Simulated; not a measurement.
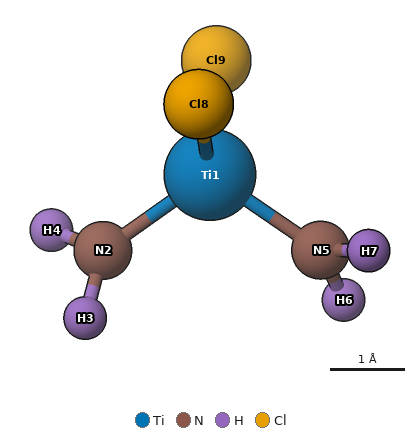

Figure 1. The input geometry (ball-and-stick view, seen at a tilt; atoms are numbered from 1 in the order of the input). Sticks mark near contacts.

**Geometry relaxation, with input and output: TiN2H4Cl2**

TiN2H4Cl2 (Ti(NH2)2Cl2), computed with RKS r2SCAN-D4/def2-SVP.

The geometry: GFN2-xTB start. Figures and captions count atoms from 1; the log counts them from 0 in places.

## The input
```yaml
crystal:
  periodic: [false, false, false]
  atoms:
    - {symbol: Ti, position_ang: [-0.462820, 0.000750, -0.327990]}
    - {symbol: N, position_ang: [-0.467330, -0.030200, 1.504140]}
    - {symbol: H, position_ang: [0.104640, 0.504940, 2.158320]}
    - {symbol: H, position_ang: [-1.053400, -0.676060, 2.037430]}
    - {symbol: N, position_ang: [1.260500, 0.030880, -0.949410]}
    - {symbol: H, position_ang: [2.044840, -0.563790, -0.681550]}
    - {symbol: H, position_ang: [1.594800, 0.729190, -1.617070]}
    - {symbol: Cl, position_ang: [-1.471050, 1.729570, -1.115160]}
    - {symbol: Cl, position_ang: [-1.550180, -1.725280, -1.008700]}
basis:
  gaussian: {orbitals: def2-SVP}
hamiltonian: {xc: r2scan, dispersion: d4}
scf: {lower_state_search: "off"}
output: {orbitals: {seedname: orbitals}}
relax: {f_tol: 0.02, max_steps: 100}
```

Launched with:
```bash
dft run in.yaml --threads 4 --pin off --events-out ev --progress --plain --max-ram 4787MiB
```

## What the program printed
```
Functional definition: r2SCAN
  name "r2SCAN"
  cite "Furness, Kaplan, Ning, Perdew & Sun, J. Phys. Chem. Lett. 11, 8208 (2020) doi:10.1021/acs.jpclett.0c02405"
  cite "Furness, Kaplan, Ning, Perdew & Sun, J. Phys. Chem. Lett. 11, 9248 (2020) doi:10.1021/acs.jpclett.0c03077"
  parent r2scan
  parameter k0 = 0.174
  parameter k1 = 0.065
  parameter a1 = 4.9479
  exchange = r2scan_x(k0 = k0, k1 = k1, a1 = a1)
  correlation = r2scan_c
these checks for a lower state are left out or cut short: stability, starts, cluster_reference, orbital_swaps, neighbouring_geometries, increment
1346 factors; their error is unknown
mean field evaluation 1: about -51180.0350 eV, gradient 8.5e1 eV
mean field evaluation 2: about -50985.6991 eV, gradient 2.9e2 eV
mean field evaluation 4: about -51177.7003 eV, gradient 9.4e1 eV
mean field evaluation 8: about -51194.7660 eV, gradient 9.1e-1 eV
mean field evaluation 16: about -51194.7080 eV, gradient 2.5e-3 eV
mean field -51194.70796593 eV, -1881.3708167285 hartree, gradient 2.8e-6 eV, S^2 0.000000; 0 other end points of the search recorded, 0 dependent functions left out
the calculation of the forces begins
reference -51194.70800454 eV, -1881.3708181474 hartree; 37, 37 occupied and 78, 78 virtual orbitals, 1346 factors
relax step   1: F+E_penalty+E_count = -51194.77287917 eV  Δ(F+E_penalty+E_count) = +0.000e0 eV  max|allowed force component| = 9.993e-1 eV/Å  Δτ_max = 0.0000 Å  (20 SCF iters, accepted)
these checks for a lower state are left out or cut short: stability, starts, cluster_reference, orbital_swaps, neighbouring_geometries, increment
1346 factors; their error is unknown
mean field -51194.82579866 eV, -1881.3751470016 hartree, gradient 1.4e-6 eV, S^2 0.000000; 0 other end points of the search recorded, 0 dependent functions left out
the calculation of the forces begins
reference -51194.82583817 eV, -1881.3751484534 hartree; 37, 37 occupied and 78, 78 virtual orbitals, 1346 factors
relax step   2: F+E_penalty+E_count = -51194.88971161 eV  Δ(F+E_penalty+E_count) = -1.168e-1 eV  max|allowed force component| = 8.317e-1 eV/Å  Δτ_max = 0.1861 Å  (27 SCF iters, accepted)
these checks for a lower state are left out or cut short: stability, starts, cluster_reference, orbital_swaps, neighbouring_geometries, increment
1346 factors; their error is unknown
mean field evaluation 32: about -51194.8989 eV, gradient 2.4e0 eV
mean field -51194.85765535 eV, -1881.3763177131 hartree, gradient 1.4e-6 eV, S^2 0.000000; 0 other end points of the search recorded, 0 dependent functions left out
the calculation of the forces begins
reference -51194.85769513 eV, -1881.3763191750 hartree; 37, 37 occupied and 78, 78 virtual orbitals, 1346 factors
relax step   3: F+E_penalty+E_count = -51194.92162771 eV  Δ(F+E_penalty+E_count) = -3.192e-2 eV  max|allowed force component| = 1.454e-1 eV/Å  Δτ_max = 0.0511 Å  (23 SCF iters, accepted)
these checks for a lower state are left out or cut short: stability, starts, cluster_reference, orbital_swaps, neighbouring_geometries, increment
1346 factors; their error is unknown
mean field -51194.86201775 eV, -1881.3764780285 hartree, gradient 1.8e-6 eV, S^2 0.000000; 0 other end points of the search recorded, 0 dependent functions left out
the calculation of the forces begins
reference -51194.86205757 eV, -1881.3764794919 hartree; 37, 37 occupied and 78, 78 virtual orbitals, 1346 factors
relax step   4: F+E_penalty+E_count = -51194.92603078 eV  Δ(F+E_penalty+E_count) = -4.403e-3 eV  max|allowed force component| = 6.279e-2 eV/Å  Δτ_max = 0.0432 Å  (22 SCF iters, accepted)
these checks for a lower state are left out or cut short: stability, starts, cluster_reference, orbital_swaps, neighbouring_geometries, increment
1346 factors; their error is unknown
mean field -51194.87054347 eV, -1881.3767913428 hartree, gradient 2.3e-6 eV, S^2 0.000000; 0 other end points of the search recorded, 0 dependent functions left out
the calculation of the forces begins
reference -51194.87058334 eV, -1881.3767928079 hartree; 37, 37 occupied and 78, 78 virtual orbitals, 1346 factors
relax step   5: F+E_penalty+E_count = -51194.93462851 eV  Δ(F+E_penalty+E_count) = -8.598e-3 eV  max|allowed force component| = 2.203e-1 eV/Å  Δτ_max = 0.2000 Å  (27 SCF iters, accepted)
these checks for a lower state are left out or cut short: stability, starts, cluster_reference, orbital_swaps, neighbouring_geometries, increment
1346 factors; their error is unknown
mean field -51194.87674009 eV, -1881.3770190646 hartree, gradient 2.0e-6 eV, S^2 0.000000; 0 other end points of the search recorded, 0 dependent functions left out
the calculation of the forces begins
reference -51194.87677994 eV, -1881.3770205289 hartree; 37, 37 occupied and 78, 78 virtual orbitals, 1346 factors
relax step   6: F+E_penalty+E_count = -51194.94073548 eV  Δ(F+E_penalty+E_count) = -6.107e-3 eV  max|allowed force component| = 2.990e-1 eV/Å  Δτ_max = 0.0967 Å  (22 SCF iters, accepted)
these checks for a lower state are left out or cut short: stability, starts, cluster_reference, orbital_swaps, neighbouring_geometries, increment
1346 factors; their error is unknown
mean field evaluation 64: about -51194.8938 eV, gradient 1.9e-1 eV
mean field -51194.89387406 eV, -1881.3776487262 hartree, gradient 2.5e-6 eV, S^2 0.000000; 0 other end points of the search recorded, 0 dependent functions left out
the calculation of the forces begins
reference -51194.89391382 eV, -1881.3776501874 hartree; 37, 37 occupied and 78, 78 virtual orbitals, 1346 factors
relax step   7: F+E_penalty+E_count = -51194.95794573 eV  Δ(F+E_penalty+E_count) = -1.721e-2 eV  max|allowed force component| = 1.383e-1 eV/Å  Δτ_max = 0.1836 Å  (27 SCF iters, accepted)
these checks for a lower state are left out or cut short: stability, starts, cluster_reference, orbital_swaps, neighbouring_geometries, increment
1346 factors; their error is unknown
mean field -51194.89552207 eV, -1881.3777092895 hartree, gradient 2.9e-6 eV, S^2 0.000000; 0 other end points of the search recorded, 0 dependent functions left out
the calculation of the forces begins
reference -51194.89556179 eV, -1881.3777107492 hartree; 37, 37 occupied and 78, 78 virtual orbitals, 1346 factors
relax step   8: F+E_penalty+E_count = -51194.95958406 eV  Δ(F+E_penalty+E_count) = -1.638e-3 eV  max|allowed force component| = 2.248e-1 eV/Å  Δτ_max = 0.1997 Å  (28 SCF iters, accepted)
these checks for a lower state are left out or cut short: stability, starts, cluster_reference, orbital_swaps, neighbouring_geometries, increment
1346 factors; their error is unknown
mean field -51194.90546187 eV, -1881.3780745704 hartree, gradient 1.2e-6 eV, S^2 0.000000; 0 other end points of the search recorded, 0 dependent functions left out
the calculation of the forces begins
reference -51194.90550161 eV, -1881.3780760309 hartree; 37, 37 occupied and 78, 78 virtual orbitals, 1346 factors
relax step   9: F+E_penalty+E_count = -51194.96955320 eV  Δ(F+E_penalty+E_count) = -9.969e-3 eV  max|allowed force component| = 5.254e-2 eV/Å  Δτ_max = 0.0804 Å  (22 SCF iters, accepted)
these checks for a lower state are left out or cut short: stability, starts, cluster_reference, orbital_swaps, neighbouring_geometries, increment
1346 factors; their error is unknown
mean field -51194.90582911 eV, -1881.3780880663 hartree, gradient 2.8e-6 eV, S^2 0.000000; 0 other end points of the search recorded, 0 dependent functions left out
the calculation of the forces begins
reference -51194.90586888 eV, -1881.3780895278 hartree; 37, 37 occupied and 78, 78 virtual orbitals, 1346 factors
relax step  10: F+E_penalty+E_count = -51194.96990535 eV  Δ(F+E_penalty+E_count) = -3.521e-4 eV  max|allowed force component| = 1.706e-2 eV/Å  Δτ_max = 0.0204 Å  (23 SCF iters, accepted)
```

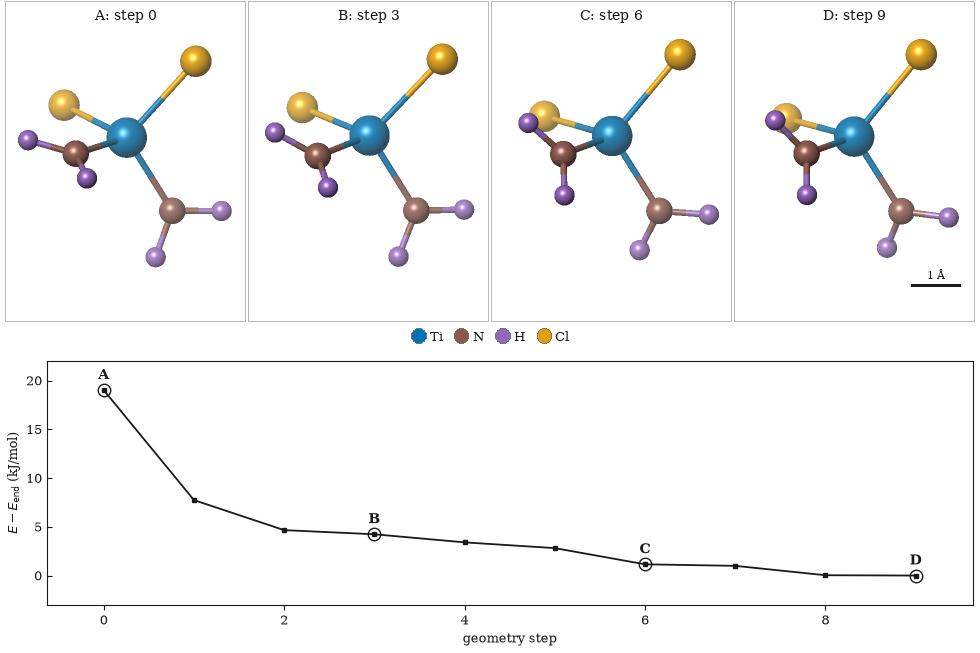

Figure 2. Frames of the relaxation (ball-and-stick view, seen at a tilt) above the curves, on which the letters mark them (the first geometry is step 0 here and step 1 in the log).

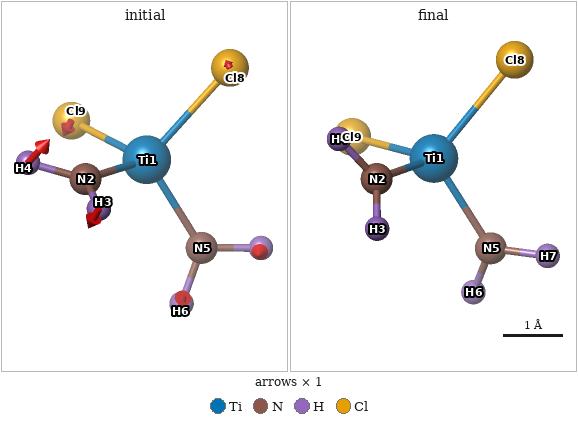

Figure 3. Before (left) and after (right) the relaxation, at one scale (ball-and-stick view, seen at a tilt). The red arrows give the displacements, at true length. The energy falls by 19.0 kJ/mol in 9 geometry steps. Largest force component: 1 eV/Å at the start, 0.017 eV/Å at the end. The largest move after the best rigid fit is that of H4, 0.67 Å. Largest moves by element: H 0.67 Å, Cl 0.34 Å, N 0.08 Å, Ti 0.07 Å. Among the contacts that change: Ti1–Cl8 2.151 → 2.216 Å, Ti1–N2 1.832 → 1.855 Å. Among the angles that change: Cl8–Ti1–Cl9 107.0° → 113.5°, N2–Ti1–N5 110.0° → 105.3°, Ti1–N5–H6 128.7° → 124.2°. (Atoms are counted from 1 in the order of the input.)

```
Total energy: -51194.96994512 eV, -1881.3804442860 hartree
Atom 0 at    -0.495402    -0.051572    -0.357782 Å, force     0.012945    -0.003257     0.000303 eV/Å
Atom 1 at    -0.451465     0.009073     1.495454 Å, force     0.000325     0.002297    -0.011084 eV/Å
Atom 2 at     0.365975     0.109228     2.092932 Å, force     0.001867    -0.003237     0.003332 eV/Å
Atom 3 at    -1.300679    -0.057466     2.058246 Å, force    -0.004380     0.002874     0.004485 eV/Å
Atom 4 at     1.268522     0.076985    -0.891125 Å, force    -0.017062     0.002812     0.006390 eV/Å
Atom 5 at     1.866179    -0.724167    -1.095171 Å, force     0.004325    -0.003229    -0.003419 eV/Å
Atom 6 at     1.715167     0.945083    -1.186996 Å, force     0.006380     0.003207    -0.001118 eV/Å
Atom 7 at    -1.630390     1.692255    -1.120075 Å, force    -0.002710     0.001664     0.000687 eV/Å
Atom 8 at    -1.337907    -1.999419    -0.995473 Å, force    -0.001691    -0.003131     0.000423 eV/Å
Dipole moment:     0.663843     0.065906     0.413977 e Å
Checks for a lower state left out: stability, starts, cluster_reference, orbital_swaps, neighbouring_geometries, increment
```

## Trajectory as extended XYZ (Å, eV, eV/Å), 10 frames, from step=1 to step=10
```
9
Properties=species:S:1:pos:R:3:forces:R:3 step=1 energy=-51194.77288
Ti   -0.4628    0.0008   -0.3280    0.0044  -0.0245  -0.0213
N    -0.4673   -0.0302    1.5041    0.0978  -0.1849   0.9993
H     0.1046    0.5049    2.1583    0.0607   0.0012  -0.1384
H    -1.0534   -0.6761    2.0374   -0.0748   0.0817  -0.0933
N     1.2605    0.0309   -0.9494    0.9513   0.2352  -0.2360
H     2.0448   -0.5638   -0.6815   -0.0943  -0.0409   0.0975
H     1.5948    0.7292   -1.6171   -0.1167  -0.0699  -0.0296
Cl   -1.4710    1.7296   -1.1152   -0.3811   0.9899  -0.3379
Cl   -1.5502   -1.7253   -1.0087   -0.4474  -0.9878  -0.2402
9
Properties=species:S:1:pos:R:3:forces:R:3 step=2 energy=-51194.88971
Ti   -0.4814   -0.0048   -0.3418    0.0591   0.0041   0.0295
N    -0.4432   -0.0862    1.5093   -0.6457  -0.4190   0.7283
H     0.2011    0.3779    2.1569   -0.1260  -0.1076  -0.1906
H    -1.2057   -0.5693    2.0437    0.8317   0.5328  -0.5640
N     1.2760    0.0884   -0.9231    0.3467   0.4550  -0.6273
H     2.0761   -0.4640   -0.6091   -0.1250   0.0127   0.0216
H     1.5495    0.6670   -1.7446   -0.2385  -0.4605   0.6782
Cl   -1.4440    1.8324   -1.1050   -0.0563   0.0658  -0.0284
Cl   -1.5283   -1.8414   -0.9863   -0.0462  -0.0834  -0.0473
9
Properties=species:S:1:pos:R:3:forces:R:3 step=3 energy=-51194.92163
Ti   -0.4969   -0.0075   -0.3528    0.0447  -0.0028   0.0054
N    -0.4327   -0.0864    1.4978   -0.1060  -0.0607   0.1454
H     0.2368    0.3583    2.1261    0.0046  -0.0124  -0.1004
H    -1.1760   -0.5377    2.0389    0.0967   0.0646  -0.0792
N     1.2687    0.0911   -0.9064    0.0692   0.1076  -0.1137
H     2.0573   -0.4672   -0.5803   -0.0727  -0.0388   0.0459
H     1.5560    0.6699   -1.6998   -0.0467  -0.0452   0.0889
Cl   -1.4725    1.8306   -1.1161    0.0013  -0.0113   0.0063
Cl   -1.5407   -1.8511   -1.0073    0.0090  -0.0009   0.0014
9
Properties=species:S:1:pos:R:3:forces:R:3 step=4 energy=-51194.92603
Ti   -0.5051   -0.0101   -0.3596    0.0426  -0.0049   0.0120
N    -0.4306   -0.0834    1.4901   -0.0089   0.0004   0.0299
H     0.2668    0.3404    2.1007    0.0101  -0.0063  -0.0628
H    -1.1733   -0.5126    2.0420   -0.0269  -0.0029   0.0247
N     1.2643    0.0971   -0.8951    0.0110   0.0375  -0.0340
H     2.0373   -0.4851   -0.5740   -0.0504  -0.0329   0.0227
H     1.5643    0.6900   -1.6692    0.0096   0.0190   0.0001
Cl   -1.4860    1.8252   -1.1226    0.0009  -0.0107   0.0035
Cl   -1.5377   -1.8615   -1.0123    0.0121   0.0007   0.0039
9
Properties=species:S:1:pos:R:3:forces:R:3 step=5 energy=-51194.93463
Ti   -0.5010   -0.0278   -0.3716   -0.1049   0.0306   0.0487
N    -0.4475   -0.0673    1.4779    0.0299  -0.0028   0.0634
H     0.3433    0.2653    2.0308   -0.1298  -0.0778   0.0263
H    -1.2439   -0.3270    2.0654    0.1505   0.0566  -0.0316
N     1.2691    0.1160   -0.8833    0.1193  -0.1589   0.0487
H     1.9598   -0.6089   -0.6556   -0.1352   0.2203  -0.1400
H     1.6291    0.7813   -1.5680    0.0658  -0.0376   0.0624
Cl   -1.5653    1.7910   -1.0544    0.0133  -0.0366  -0.0729
Cl   -1.4436   -1.9227   -1.0412   -0.0090   0.0062  -0.0050
9
Properties=species:S:1:pos:R:3:forces:R:3 step=6 energy=-51194.94073
Ti   -0.5086   -0.0196   -0.3588   -0.0566  -0.0168  -0.1514
N    -0.4419   -0.0630    1.4913   -0.0021   0.0670   0.1905
H     0.3706    0.2268    2.0413   -0.2247  -0.1053  -0.0279
H    -1.2358   -0.3206    2.0870    0.2222   0.0866  -0.0858
N     1.2615    0.1234   -0.8748    0.1883  -0.1173  -0.0291
H     1.9360   -0.6349   -0.7062   -0.1695   0.2990  -0.1329
H     1.6389    0.8372   -1.5055   -0.0195  -0.1928   0.1601
Cl   -1.5647    1.7646   -1.1474    0.0289  -0.0346   0.0540
Cl   -1.4561   -1.9139   -1.0268    0.0331   0.0143   0.0227
9
Properties=species:S:1:pos:R:3:forces:R:3 step=7 energy=-51194.95795
Ti   -0.5003   -0.0203   -0.3584    0.0643   0.0658   0.0569
N    -0.4449   -0.0042    1.4939   -0.0317  -0.0364  -0.0239
H     0.3759    0.1064    2.0858   -0.0369   0.0143  -0.0004
H    -1.2806   -0.1769    2.0537    0.0069   0.0215   0.0479
N     1.2717    0.1234   -0.8618    0.0307  -0.0722  -0.1383
H     1.8898   -0.6907   -0.8750   -0.0064   0.0425  -0.0025
H     1.6786    0.8861   -1.4050   -0.0174  -0.0011   0.0729
Cl   -1.6147    1.7285   -1.1323   -0.0033   0.0085  -0.0023
Cl   -1.3756   -1.9524   -1.0010   -0.0062  -0.0428  -0.0103
9
Properties=species:S:1:pos:R:3:forces:R:3 step=8 energy=-51194.95958
Ti   -0.4973   -0.0432   -0.3475   -0.2248  -0.0450  -0.1468
N    -0.4737    0.0010    1.5030    0.0348   0.0143   0.0946
H     0.3523    0.1188    2.0841    0.0551   0.0019   0.0388
H    -1.3042   -0.0947    2.0893   -0.0203   0.0038  -0.0573
N     1.2593    0.0867   -0.8829    0.1095  -0.0696  -0.0165
H     1.8454   -0.7314   -1.0654   -0.0178   0.1278   0.0067
H     1.6745    0.9383   -1.2619    0.0441  -0.0439   0.0180
Cl   -1.5684    1.7482   -1.1236    0.0188  -0.1473   0.0364
Cl   -1.2878   -2.0237   -0.9950    0.0006   0.1579   0.0260
9
Properties=species:S:1:pos:R:3:forces:R:3 step=9 energy=-51194.96955
Ti   -0.4967   -0.0506   -0.3542    0.0046   0.0120  -0.0497
N    -0.4530    0.0087    1.4977   -0.0096  -0.0025   0.0525
H     0.3682    0.0906    2.0933   -0.0059   0.0058  -0.0026
H    -1.3010   -0.0473    2.0645    0.0131  -0.0016  -0.0149
N     1.2657    0.0810   -0.8887    0.0411  -0.0077  -0.0119
H     1.8677   -0.7205   -1.0806   -0.0136   0.0029   0.0020
H     1.7078    0.9443   -1.2060   -0.0106  -0.0021   0.0122
Cl   -1.6261    1.6921   -1.1251   -0.0112   0.0058   0.0069
Cl   -1.3327   -1.9982   -1.0009   -0.0080  -0.0126   0.0055
9
Properties=species:S:1:pos:R:3:forces:R:3 step=10 energy=-51194.96990
Ti   -0.4954   -0.0516   -0.3578    0.0129  -0.0033   0.0003
N    -0.4515    0.0091    1.4955    0.0003   0.0023  -0.0111
H     0.3660    0.1092    2.0929    0.0019  -0.0032   0.0033
H    -1.3007   -0.0575    2.0582   -0.0044   0.0029   0.0045
N     1.2685    0.0770   -0.8911   -0.0171   0.0028   0.0064
H     1.8662   -0.7242   -1.0952    0.0043  -0.0032  -0.0034
H     1.7152    0.9451   -1.1870    0.0064   0.0032  -0.0011
Cl   -1.6304    1.6923   -1.1201   -0.0027   0.0017   0.0007
Cl   -1.3379   -1.9994   -0.9955   -0.0017  -0.0031   0.0004
```

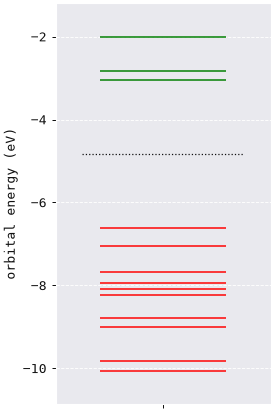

Figure 4. Orbital energies near the frontier; the dotted line parts filled from empty levels, and levels within 0.02 eV of each other stand side by side. Highest filled −6.61 eV, lowest empty −3.05 eV, 3.56 eV apart.

## Results in brief

| quantity | value |
| --- | --- |
| outcome | converged |
| total energy | −51194.9699 eV |
| mean-field energy | −51194.9059 eV |
| dispersion energy | −0.0641 eV |
| HOMO | −6.61 eV |
| LUMO | −3.05 eV |
| largest force (length of the vector) at the end | 0.018 eV/Å |
| dipole moment | 3.77 D |
| hardware | 4 threads of Arm Neoverse V1, 23 GiB of memory available, shared host |
| wall time | 24 s (CPU time 88 s) |
| peak memory | 0.19 GiB |
